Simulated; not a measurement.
# Ir2Ru3: one candidate of a structure search, part 3 of 4

The task: take a trial cell of Ir2Ru3 to zero force and stress.

DFT PBE, scalar-relativistic, plane waves, PAW.

### Step 5. Final relaxation

The end of the coarse run is made exact in the group found at a tolerance of 0.06 Å and reduced to its primitive cell.

Contents of input.yaml:

```yaml
crystal:
  lattice:
    - [1.3614994956, 0.7860621003, 11.0092430814]
    - [-1.3614994956, 0.7860621003, 11.0092430814]
    - [0.0, -1.5721242006, 11.0092430814]
  atoms:
    - { symbol: Ru, position: [0.1990915979, 0.1990915979, 0.1990915979] }
    - { symbol: Ru, position: [0.8009084021, 0.8009084021, 0.8009084021] }
    - { symbol: Ru, position: [0.0, 0.0, 0.0] }
    - { symbol: Ir, position: [0.3999894613, 0.3999894613, 0.3999894613] }
    - { symbol: Ir, position: [0.6000105387, 0.6000105387, 0.6000105387] }
basis:
  ecutwfc: 420
kpoints:
  mp_grid: { grid: [18, 18, 18] }
hamiltonian:
  xc: pbe
scf:
  occupations: { method: gaussian, width: 0.1 }
output:
  forces: true
  stress: true
  eigenvalues: true
  write_density: true
  write_potential: true
  elf: true
  volumetric_format: npy
relax:
  adjacent_minimum: "off"
  f_tol: 0.01
  max_steps: 80
  cell: { stress_tol: 0.05 }
```

On the command line:

```sh
$ dft run input.yaml --threads 4 --pin off --max-ram 8192MiB --backend cpu --events-out ev --progress --plain --runs-dir out
```

Standard output:

```text
Warning: RAYON_NUM_THREADS=4 ignored (pool sized by the plan → 4); use --threads N
basis.fft_grid_basis auto: the FFT boxes are laid along the combinations [[1, -1, 0], [0, 1, 0], [0, -1, 1]] of the cell's own vectors, 2.723, 11.121 and 2.723 Å long. The dense box has 20×75×20 points. Along the cell's own vectors, as sized, it would have 75×75×75, 14.06 times as many. Of the 12 symmetry operations that the crystal satisfies within crystal.symmetry.tolerance (time reversal apart; of a slab, those that keep its plane) the dense box along the cell's own vectors carries 12, and the one as laid loses 8 of those. basis.fft_grid_basis: typed keeps the cell's own vectors: state it where this run's energies or levels are differenced outside the engine with another run's, or held beside a run that keeps those vectors. Those combinations have planes normal to reciprocal vector 3, as the cell's own vectors have. Each planar average written beside output.write_density, output.write_potential has a row for each plane of the box: 20. The volumetric files lie along those combinations, not along the cell's own vectors: a cube or XSF file states them, and fields.json those of NumPy files.
Engine: dft, x86_64-unknown-linux-gnu
Pseudopotentials: kind: paw
Pseudopotential: Ru, paw, valence charge 16, recommended cutoff 420 eV (normal), Ru.paw
Pseudopotential: Ir, paw, valence charge 17, recommended cutoff 420 eV (normal), Ir.paw
Functional definition: PBE
  parameter kappa = 0.804
  parameter beta = 0.06672455060314922
  exchange = pbe_x(kappa = kappa, mu = beta*pi^2/3)
  correlation = pbe_c(beta = beta)
Crystal: 5 atoms, lattice volume = 70.694 Å³
Basis set: ecut = 420 eV, 1387 PW (Γ), FFT grids on a1−a2, a2, −a2+a3, exchange–correlation on 40×150×40 points (8 copies of the dense FFT grid, shifted against one another)
Bands: 50, of which v1, the nominal top of the filled ones, is band 41 counted from 1 (40 counted from 0)
Symmetry: 12 space group operations
Space group: R-3m (ITA 166), of the structure as read, at distance tolerance 4.1e-5 Å
k-points: 580 of 5832
Non-local potential: Ru, projectors of the file, l = 0: 3, l = 1: 2, l = 2: 2, l = 3: 1
Non-local potential: Ir, projectors of the file, l = 0: 3, l = 1: 2, l = 2: 2, l = 3: 1
PAW form: soft (Blöchl's): semilocal exchange-correlation on the pseudo side does not see the compensation charge
PAW one-centre angular grid: Ru, 590 points (default); XC on 64 Gauss nodes
PAW one-centre angular grid: Ir, 590 points (default); XC on 64 Gauss nodes
Initial density: superposition of atomic densities (neutral atoms: chi_scale 0, normalization atom), corrected by the library's trained network
Initial wavefunctions: pseudopotential atomic-orbital guess
Functional: x = pbe(κ = 0.804, μ = 0.2195149727645171), c = pbe(β = 0.06672455060314922)
SCF iter   1: F=—  HF=-41506.633450 eV  |F-HF|=—  |Δ(HF+E_count)|=         —  Δρ=4.80e-3  dr2=1.60e-2  ethr=1.77e-3  ⟨swp⟩=5.5  Hψ=89738  notcnv=0  defer=45
preconditioner: auto → Kerker (q_TF=auto, 2.797 Å⁻¹)  [metal: Δε(μ)=0.001 eV  Ē_g=5.881 eV  σ=0.100 eV  W_gap=0.00  n_scr=26 (ndim 8)  ℏωp=28.6 eV  f_vac=0.000  D(μ)=4.70/eV (n_scr^D=60)]
SCF iter   2: F=—  HF=-41506.639093 eV  |F-HF|=—  |Δ(HF+E_count)|=   5.64e-3  Δρ=2.67e-3  dr2=5.56e-3  ethr=1.96e-5  ⟨swp⟩=2.0  Hψ=53864  notcnv=0  defer=59
SCF iter   3: F=—  HF=-41506.640278 eV  |F-HF|=—  |Δ(HF+E_count)|=   1.19e-3  Δρ=2.31e-4  dr2=1.23e-4  ethr=6.78e-6  ⟨swp⟩=1.0  Hψ=27871  notcnv=0  defer=59
SCF iter   4: F=—  HF=-41506.640261 eV  |F-HF|=—  |Δ(HF+E_count)|=   1.70e-5  Δρ=9.96e-5  dr2=3.65e-5  ethr=1.50e-7  ⟨swp⟩=2.3  Hψ=38693  notcnv=0  defer=59
SCF iter   5: F=—  HF=-41506.640242 eV  |F-HF|=—  |Δ(HF+E_count)|=   1.93e-5  Δρ=2.79e-5  dr2=1.55e-6  ethr=4.45e-8  ⟨swp⟩=1.0  Hψ=27885  notcnv=0  defer=59
SCF iter   6: F=-41506.640242 eV  HF=-41506.640242 eV  |F-HF|=5.56e-8  |Δ(HF+E_count)|=   1.37e-8  Δρ=6.02e-6  dr2=6.91e-8  ethr=1.22e-10  ⟨swp⟩=9.3  Hψ=193491  notcnv=0
SCF 1 converged in 6 iterations: F = -41506.640242 eV  dr2 = 6.91e-8
relax step   1: F+E_penalty+E_count = -41506.64024205 eV  Δ(F+E_penalty+E_count) = +0.000e0 eV  max|allowed force component| = 4.999e-2 eV/Å  Δτ_max = 0.0000 Å  P = -1.346 GPa  Ω = 70.694 Å³  (6 SCF iters, dr2 threshold 1.00e-7 eV, accepted)
Crystal: 5 atoms, lattice volume = 69.890 Å³
Initial density: handed on by an earlier stage of this run
Initial wavefunctions: those handed on with the density
iter 1 solved again at ethr=5.99e-6 eV; its pass at ethr=3.10e-3 eV (dr2=4.91e-3 eV) is discarded
SCF iter   1: F=—  HF=-41506.627904 eV  |F-HF|=—  |Δ(HF+E_count)|=         —  Δρ=1.96e-3  dr2=5.17e-3  ethr=5.99e-6  ⟨swp⟩=2.0  Hψ=142180  notcnv=0
preconditioner: auto → Kerker (q_TF=auto, 2.802 Å⁻¹)  [metal: Δε(μ)=0.002 eV  Ē_g=5.974 eV  σ=0.100 eV  W_gap=0.01  n_scr=26 (ndim 8)  ℏωp=28.8 eV  f_vac=0.000  D(μ)=5.01/eV (n_scr^D=60)]
SCF iter   2: F=—  HF=-41506.627643 eV  |F-HF|=—  |Δ(HF+E_count)|=   2.61e-4  Δρ=1.16e-3  dr2=1.90e-3  ethr=5.99e-6  ⟨swp⟩=1.0  Hψ=29000  notcnv=0
SCF iter   3: F=—  HF=-41506.627467 eV  |F-HF|=—  |Δ(HF+E_count)|=   1.76e-4  Δρ=1.77e-4  dr2=4.25e-5  ethr=2.31e-6  ⟨swp⟩=1.0  Hψ=29002  notcnv=0
SCF iter   4: F=—  HF=-41506.627423 eV  |F-HF|=—  |Δ(HF+E_count)|=   4.42e-5  Δρ=3.32e-5  dr2=1.68e-6  ethr=5.19e-8  ⟨swp⟩=2.0  Hψ=35289  notcnv=0
iter 5 did not close the SCF: its close was put off for the readings that it lacked (scf_convergence_deferred on its scf_iter line)
SCF iter   5: F=-41506.627422 eV  HF=-41506.627423 eV  |F-HF|=2.27e-7  |Δ(HF+E_count)|=   1.76e-7  Δρ=1.01e-5  dr2=2.63e-7  ethr=2.05e-9  ⟨swp⟩=2.1  Hψ=40908  notcnv=0
SCF iter   6: F=-41506.627423 eV  HF=-41506.627423 eV  |F-HF|=3.22e-9  |Δ(HF+E_count)|=   2.38e-8  Δρ=2.92e-6  dr2=6.59e-9  ethr=3.21e-10  ⟨swp⟩=6.6  Hψ=178232  notcnv=0
SCF 2 converged in 6 iterations: F = -41506.627423 eV  dr2 = 6.59e-9
relax step   2: F+E_penalty+E_count = -41506.62742252 eV  Δ(F+E_penalty+E_count) = +1.282e-2 eV  max|allowed force component| = 3.912e-2 eV/Å  Δτ_max = 0.0048 Å  P = +2.561 GPa  Ω = 69.890 Å³  energy of the carried Pulay correction = +3.763e-4 eV  (6 SCF iters, dr2 threshold 5.00e-7 eV, rejected (line search))
Crystal: 5 atoms, lattice volume = 70.433 Å³
Basis set: ecut = 420 eV, 1375 PW (Γ), FFT grids on a1−a2, a2, −a2+a3, exchange–correlation on 40×150×40 points (8 copies of the dense FFT grid, shifted against one another)
iter 1 solved again at ethr=2.02e-6 eV; its pass at ethr=3.10e-3 eV (dr2=1.65e-3 eV) is discarded
SCF iter   1: F=—  HF=-41506.651376 eV  |F-HF|=—  |Δ(HF+E_count)|=         —  Δρ=1.17e-3  dr2=1.65e-3  ethr=2.02e-6  ⟨swp⟩=2.0  Hψ=139414  notcnv=0
preconditioner: auto → Kerker (q_TF=auto, 2.798 Å⁻¹)  [metal: Δε(μ)=0.000 eV  Ē_g=5.909 eV  σ=0.100 eV  W_gap=0.00  n_scr=26 (ndim 8)  ℏωp=28.7 eV  f_vac=0.000  D(μ)=4.78/eV (n_scr^D=60)]
SCF iter   2: F=—  HF=-41506.651285 eV  |F-HF|=—  |Δ(HF+E_count)|=   9.03e-5  Δρ=7.01e-4  dr2=6.17e-4  ethr=2.01e-6  ⟨swp⟩=1.0  Hψ=29000  notcnv=0
SCF iter   3: F=—  HF=-41506.651222 eV  |F-HF|=—  |Δ(HF+E_count)|=   6.31e-5  Δρ=1.08e-4  dr2=1.29e-5  ethr=7.53e-7  ⟨swp⟩=1.1  Hψ=29070  notcnv=0
SCF iter   4: F=—  HF=-41506.651200 eV  |F-HF|=—  |Δ(HF+E_count)|=   2.24e-5  Δρ=1.88e-5  dr2=4.44e-7  ethr=1.57e-8  ⟨swp⟩=2.2  Hψ=38839  notcnv=0
SCF iter   5: F=—  HF=-41506.651197 eV  |F-HF|=—  |Δ(HF+E_count)|=   3.02e-6  Δρ=4.65e-6  dr2=6.93e-8  ethr=5.41e-10  ⟨swp⟩=1.9  Hψ=36549  notcnv=0
SCF iter   6: F=—  HF=-41506.651197 eV  |F-HF|=—  |Δ(HF+E_count)|=   5.22e-9  Δρ=1.30e-6  dr2=2.05e-9  ethr=8.45e-11  ⟨swp⟩=1.1  Hψ=29088  notcnv=0
SCF iter   7: F=—  HF=-41506.651197 eV  |F-HF|=—  |Δ(HF+E_count)|=  8.00e-11  Δρ=4.14e-7  dr2=1.41e-10  ethr=2.49e-12  ⟨swp⟩=2.2  Hψ=49469  notcnv=0
SCF iter   8: F=-41506.651197 eV  HF=-41506.651197 eV  |F-HF|=0.00e0  |Δ(HF+E_count)|=  7.28e-12  Δρ=9.82e-8  dr2=6.24e-12  ethr=1.00e-12  ⟨swp⟩=5.5  Hψ=126599  notcnv=0
SCF 3 converged in 8 iterations: F = -41506.651197 eV  dr2 = 6.24e-12
relax step   3: F+E_penalty+E_count = -41506.65119700 eV  Δ(F+E_penalty+E_count) = -1.095e-2 eV  max|allowed force component| = 8.416e-3 eV/Å  Δτ_max = 0.0023 Å  P = -0.173 GPa  Ω = 70.433 Å³  energy of the carried Pulay correction = +1.215e-4 eV  (8 SCF iters, accepted)
Crystal: 5 atoms, lattice volume = 70.396 Å³
iter 1 solved again at ethr=2.02e-9 eV; its pass at ethr=3.10e-3 eV (dr2=1.65e-6 eV) is discarded
SCF iter   1: F=—  HF=-41506.651262 eV  |F-HF|=—  |Δ(HF+E_count)|=         —  Δρ=4.49e-5  dr2=1.69e-6  ethr=2.02e-9  ⟨swp⟩=2.0  Hψ=112114  notcnv=0
preconditioner: auto → Kerker (q_TF=auto, 2.799 Å⁻¹)  [metal: Δε(μ)=0.001 eV  Ē_g=5.914 eV  σ=0.100 eV  W_gap=0.01  n_scr=26 (ndim 8)  ℏωp=28.7 eV  f_vac=0.000  D(μ)=4.79/eV (n_scr^D=60)]
SCF iter   2: F=—  HF=-41506.651237 eV  |F-HF|=—  |Δ(HF+E_count)|=   2.51e-5  Δρ=2.49e-5  dr2=4.70e-7  ethr=2.02e-9  ⟨swp⟩=1.0  Hψ=29000  notcnv=0
iter 3 did not close the SCF: its close was put off for the readings that it lacked (scf_convergence_deferred on its scf_iter line)
SCF iter   3: F=-41506.651237 eV  HF=-41506.651237 eV  |F-HF|=1.00e-8  |Δ(HF+E_count)|=   6.56e-8  Δρ=4.15e-6  dr2=1.66e-8  ethr=5.73e-10  ⟨swp⟩=2.0  Hψ=37473  notcnv=0
iter 4 did not close the SCF: its close was put off for the readings that it lacked (scf_convergence_deferred on its scf_iter line)
SCF iter   4: F=-41506.651237 eV  HF=-41506.651237 eV  |F-HF|=6.40e-10  |Δ(HF+E_count)|=   3.57e-9  Δρ=8.17e-7  dr2=9.02e-10  ethr=2.02e-11  ⟨swp⟩=2.0  Hψ=39387  notcnv=0
iter 5 did not close the SCF: its close was put off for the readings that it lacked (scf_convergence_deferred on its scf_iter line)
SCF iter   5: F=-41506.651237 eV  HF=-41506.651237 eV  |F-HF|=4.37e-11  |Δ(HF+E_count)|=  1.02e-10  Δρ=1.97e-7  dr2=5.31e-11  ethr=1.10e-12  ⟨swp⟩=2.1  Hψ=43549  notcnv=0
SCF iter   6: F=-41506.651237 eV  HF=-41506.651237 eV  |F-HF|=0.00e0  |Δ(HF+E_count)|=  7.28e-12  Δρ=5.16e-8  dr2=4.08e-12  ethr=1.00e-12  ⟨swp⟩=4.2  Hψ=121247  notcnv=0
SCF 4 converged in 6 iterations: F = -41506.651237 eV  dr2 = 4.08e-12
relax step   4: F+E_penalty+E_count = -41506.65123727 eV  Δ(F+E_penalty+E_count) = -4.028e-5 eV  max|allowed force component| = 6.063e-3 eV/Å  Δτ_max = 0.0002 Å  P = +0.002 GPa  Ω = 70.396 Å³  energy of the carried Pulay correction = +1.391e-4 eV  (6 SCF iters, accepted)
Initial wavefunctions: pseudopotential atomic-orbital guess (no wavefunctions were taken with the density)
iter 1 solved again at ethr=4.17e-8 eV; its pass at ethr=3.10e-3 eV (dr2=3.42e-5 eV) is discarded
SCF iter   1: F=—  HF=-41506.651113 eV  |F-HF|=—  |Δ(HF+E_count)|=         —  Δρ=7.19e-5  dr2=1.47e-7  ethr=4.17e-8  ⟨swp⟩=3.2  Hψ=172129  notcnv=0
SCF iter   2: F=—  HF=-41506.651089 eV  |F-HF|=—  |Δ(HF+E_count)|=   2.40e-5  Δρ=3.64e-5  dr2=3.48e-8  ethr=1.79e-10  ⟨swp⟩=2.1  Hψ=51647  notcnv=0
SCF iter   3: F=—  HF=-41506.651090 eV  |F-HF|=—  |Δ(HF+E_count)|=   1.48e-6  Δρ=1.83e-6  dr2=4.77e-10  ethr=4.24e-11  ⟨swp⟩=2.0  Hψ=52967  notcnv=0
iter 4 did not close the SCF: its close was put off for the readings that it lacked (scf_convergence_deferred on its scf_iter line)
SCF iter   4: F=-41506.651090 eV  HF=-41506.651090 eV  |F-HF|=7.28e-12  |Δ(HF+E_count)|=   2.19e-9  Δρ=2.26e-7  dr2=1.70e-11  ethr=1.00e-12  ⟨swp⟩=2.4  Hψ=47007  notcnv=0
iter 5 did not close the SCF: its close was put off for the readings that it lacked (scf_convergence_deferred on its scf_iter line)
SCF iter   5: F=-41506.651090 eV  HF=-41506.651090 eV  |F-HF|=7.28e-12  |Δ(HF+E_count)|=  7.28e-12  Δρ=6.27e-8  dr2=1.52e-12  ethr=1.00e-12  ⟨swp⟩=1.0  Hψ=29000  notcnv=0
iter 6 did not close the SCF: its close was put off for the readings that it lacked (scf_convergence_deferred on its scf_iter line)
SCF iter   6: F=-41506.651090 eV  HF=-41506.651090 eV  |F-HF|=0.00e0  |Δ(HF+E_count)|=  7.28e-12  Δρ=8.19e-9  dr2=1.13e-13  ethr=1.00e-12  ⟨swp⟩=1.0  Hψ=29000  notcnv=0
iter 7 did not close the SCF: its close was put off for the readings that it lacked (scf_convergence_deferred on its scf_iter line)
SCF iter   7: F=-41506.651090 eV  HF=-41506.651090 eV  |F-HF|=1.46e-11  |Δ(HF+E_count)|=  7.28e-12  Δρ=2.87e-9  dr2=1.05e-14  ethr=1.00e-12  ⟨swp⟩=1.0  Hψ=29000  notcnv=0
SCF iter   8: F=-41506.651090 eV  HF=-41506.651090 eV  |F-HF|=7.28e-12  |Δ(HF+E_count)|=    0.00e0  Δρ=9.84e-10  dr2=1.55e-15  ethr=1.00e-12  ⟨swp⟩=2.0  Hψ=82852  notcnv=0
SCF 5 converged in 8 iterations: F = -41506.651090 eV  dr2 = 1.55e-15
relax step   5: F+E_penalty+E_count = -41506.65109047 eV  Δ(F+E_penalty+E_count) = +1.468e-4 eV  max|allowed force component| = 6.067e-3 eV/Å  Δτ_max = 0.0000 Å  P = +0.006 GPa  Ω = 70.396 Å³  stress off target by 1.32e-2 GPa  SCF on the basis re-selected at this cell (its energy is not comparable with the rows above)  (8 SCF iters)
basis re-selected at this cell: Δ(F+E_penalty+E_count) = +1.468e-4 eV, ΔP = +0.003 GPa vs the last step (what re-selecting the basis moved, of the pressure what is left beyond the Pulay correction that the steps carried, after the strain that the cell walked since its last selection, with what the two solves' SCF thresholds leave and, on support functions, any second-order correction that the steps lacked; it is no measure of the basis error at this ecutwfc). This SCF's stress stands 1.32e-2 GPa from its target on what of the cell is left free (relax.cell.stress_tol is 5.00e-2 GPa) and its largest allowed force component is 6.07e-3 eV/Å (relax.f_tol is 1.00e-2 eV/Å): within both
SCF converged after 8 iterations
Free energy (F): -41506.651090 eV
Harris-Foulkes:  -41506.651090 eV  (|F-HF|=7.28e-12)
Internal energy: -41506.627130 eV  (E = F + TS)
E sigma→0 (E₀):  -41506.639110 eV
Entropy (-TS):   -0.023960 eV (-4.792 meV/atom)
Fermi energy:    23.802519 eV
--- Per-component energies (eV) ---
  E_band       = -367.789902
  E_kinetic    = 2785.227411
  E_local      = -6010.513451  (includes V_loc(G=0)·N_el)
  E_nonlocal   = 1174.576198
  E_hartree    = 2064.129737
  E_xc         = -1106.926628
  E_vxc        = -1317.016896  (∫ρ·V_xc dr)
  E_paw        = -28828.737184  (= ΣΔE_a)
  E_vpaw       = -1128.322202  (= ΣTr[D̂ρ^β])
  E_aug_tail   = -0.000437  (compensation charges beyond the density's cutoff)
  E_ewald      = -11584.382777
  E_smearing   = -0.023960  (= −TS)
  E_closure    = -0.000000  (closes the sum)
  Σ components = -41506.651090   (vs F -41506.651090, Δ=0.00e0)
--- Forces (eV/Å), atoms counted from 1 ---
  atom   1  Ru     0.00000000     0.00000000    -0.00606743
  atom   2  Ru    -0.00000000    -0.00000000     0.00606743
  atom   3  Ru    -0.00000000     0.00000000    -0.00000000
  atom   4  Ir     0.00000000    -0.00000000    -0.00131250
  atom   5  Ir    -0.00000000     0.00000000     0.00131250
  max |Σ_I F_I| component: 1.95e-18 eV/Å
--- Stress (GPa, compression-positive) ---
        0.013189       0.000000      -0.000000
        0.000000       0.013189      -0.000000
       -0.000000      -0.000000      -0.009314
  P = ⅓ Tr σ = 0.0057 GPa (0.057 kbar)
--- Band table (eV; the first three rows and the last of 580) ---
  k-point 0: bands = ["-68.8297", "-68.8297", "-49.2388", "-49.2305", "-49.1321", "-25.7030", "-25.6914", "-25.4026", "-25.4026", "-25.4025", "-25.4025", "-19.4659", "-19.2681", "-18.9104", "-18.8023", "-18.8023", "-18.7965", "-18.7965", "-18.7146", "-18.7146", "14.2645", "15.0486", "16.9712", "17.2964", "17.6905", "19.9668", "20.3376", "20.3376", "20.5089", "20.5089", "20.5242", "20.9490", "21.0408", "21.0408", "21.3202", "21.3202", "21.5614", "21.5614", "22.7320", "23.0186", "23.0186", "23.0277", "23.1996", "23.1996", "23.4619", "23.4619", "24.6992", "24.6992", "24.8912", "24.8912"]
  k-point 1: bands = ["-68.8284", "-68.8283", "-49.2357", "-49.2267", "-49.1297", "-25.7001", "-25.6889", "-25.4217", "-25.4217", "-25.4072", "-25.4070", "-19.4603", "-19.2651", "-18.9191", "-18.8249", "-18.8110", "-18.8077", "-18.8029", "-18.7362", "-18.7188", "14.3884", "15.1693", "17.0756", "17.3922", "17.7847", "19.8904", "20.2513", "20.2674", "20.4278", "20.6066", "20.6197", "20.9101", "20.9636", "21.1001", "21.3499", "21.4023", "21.5642", "21.6392", "22.3301", "22.6191", "22.7962", "22.8918", "23.2269", "23.2812", "23.5890", "23.5953", "24.5134", "25.0361", "25.0764", "25.4122"]
  k-point 2: bands = ["-68.8244", "-68.8244", "-49.2267", "-49.2158", "-49.1226", "-25.6919", "-25.6817", "-25.4767", "-25.4763", "-25.4203", "-25.4201", "-19.4444", "-19.2566", "-18.9554", "-18.8894", "-18.8416", "-18.8229", "-18.8211", "-18.7971", "-18.7310", "14.7481", "15.5132", "17.3667", "17.6515", "18.0454", "19.6706", "19.9148", "20.0765", "20.4743", "20.6860", "20.6877", "20.8931", "20.9946", "21.2689", "21.3341", "21.5470", "21.6287", "21.6826", "21.8529", "21.9482", "22.5104", "22.7793", "23.0615", "23.3449", "23.8017", "23.9081", "24.2597", "25.1941", "25.9408", "26.3126"]
  k-point 579: bands = ["-68.8297", "-68.8297", "-49.2388", "-49.2305", "-49.1321", "-25.7034", "-25.6911", "-25.4026", "-25.4026", "-25.4025", "-25.4025", "-19.4669", "-19.2666", "-18.9110", "-18.8024", "-18.8024", "-18.7965", "-18.7965", "-18.7146", "-18.7146", "14.4141", "14.8114", "17.0346", "17.1979", "17.8806", "20.3364", "20.3364", "20.4425", "20.4495", "20.5187", "20.5187", "20.9977", "21.0935", "21.0935", "21.2457", "21.3252", "21.3252", "21.4278", "21.4278", "23.0996", "23.0996", "23.2357", "23.2357", "23.7251", "23.7251", "24.0671", "24.0671", "24.1488", "25.2131", "25.2131"]
--- Relaxed structure (4 steps of the walk, 3 accepted, 1 SCFs on fresh bases) ---
  F+E_penalty+E_count = -41506.65109047 eV   max|allowed force component| = 6.067e-3 eV/Å   (the final SCF, on the basis selected at the relaxed cell)
  cell:  # Å, volume = 70.3956 Å³
    - [1.354657280520161, 0.7821117455680019, 11.073789816309391]
    - [-1.354657280520161, 0.7821117455680019, 11.073789816309391]
    - [-3.149811807830215e-33, -1.5642234911360038, 11.073789816309391]
  atoms:
    - { symbol: Ru, position: [0.19902658356628566, 0.19902658356628566, 0.19902658356628566] }
    - { symbol: Ru, position: [0.8009734164337148, 0.8009734164337148, 0.8009734164337148] }
    - { symbol: Ru, position: [2.626162191094989e-21, 2.626162191094996e-21, 2.6261621910949886e-21] }
    - { symbol: Ir, position: [0.3999136980548518, 0.3999136980548518, 0.3999136980548518] }
    - { symbol: Ir, position: [0.6000863019451486, 0.6000863019451486, 0.6000863019451486] }
```

Wall time 5.3 min (4 threads of Intel Xeon at 2.50GHz (Skylake/Cascade Lake), shared host); peak memory 1.6 GiB.

Step by step:

| step | E - E(step 1) (eV/cell) | largest force component (eV/Å) | pressure (GPa) | volume (Å³) |
| --- | --- | --- | --- | --- |
| 1 | 0.0000 | 0.0500 | -1.35 | 70.69 |
| 2 | 0.0128 | 0.0391 | 2.56 | 69.89 |
| 3 | -0.0110 | 0.0084 | -0.17 | 70.43 |
| 4 | -0.0110 | 0.0061 | 0.00 | 70.40 |
| 5 | -0.0108 | 0.0061 | 0.01 | 70.40 |

Step 1 is the start. Step 5 repeats the geometry before it on a plane-wave basis chosen anew for that cell, so its energy need not be comparable with the rows above. Step 2 was tried and not accepted.

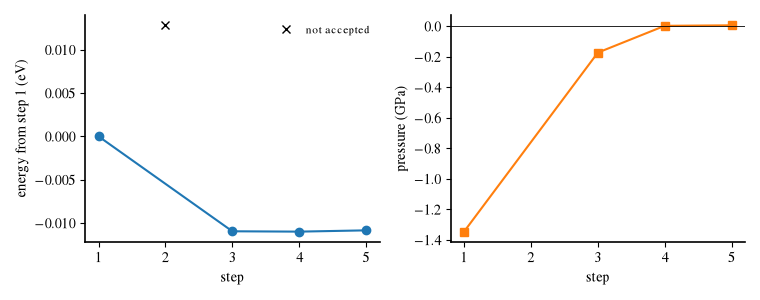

Energy and pressure along the relaxation.

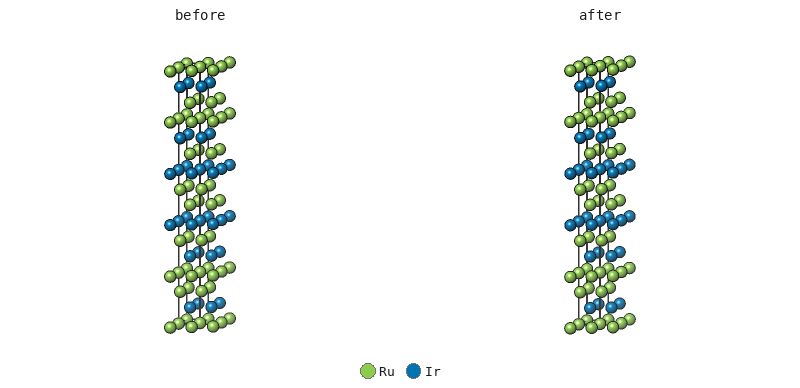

Before and after, at one scale.

Lengths and angles in the start's conventional setting:

|  | before | after | change |
| --- | --- | --- | --- |
| a (Å) | 2.723 | 2.709 | -0.5 % |
| b (Å) | 2.723 | 2.709 | -0.5 % |
| c (Å) | 33.028 | 33.221 | +0.6 % |
| volume (Å³/atom) | 14.14 | 14.08 | -0.4 % |
| shortest distance (Å) | 2.657 | 2.659 | +0.1 % |
| space group (0.01 Å) | R-3m | R-3m | same |

Forces and stress were held to the start's 12 operations: a distortion of lower symmetry was not tested.

The maps below are laid out on this run's own conventional cell (a, b, c = 2.709, 2.709, 33.221 Å).

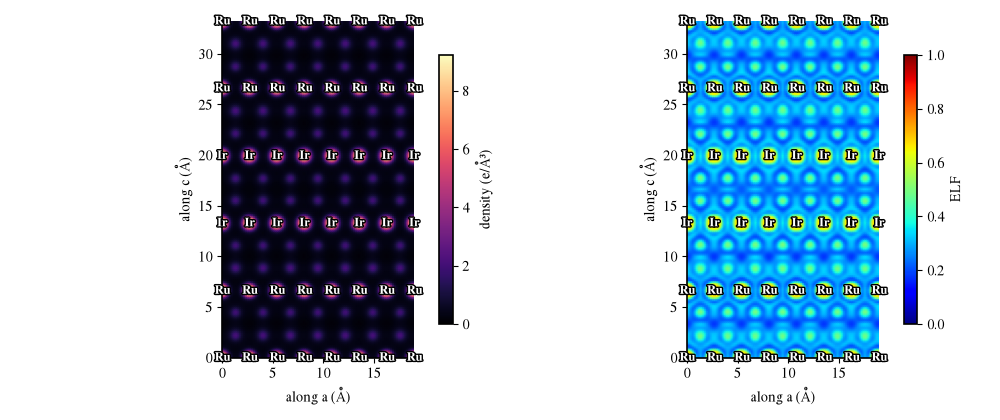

Density (left) and ELF (right) in a lattice plane of the grid's cell (edges 2.71 and 33.22 Å, at 0.000 of the third edge), which holds Ru and Ir. Only atoms in the plane are labelled. Both are smooth fields of the valence electrons: close to the nuclei they are not physical.

[end of part 3 of 4]
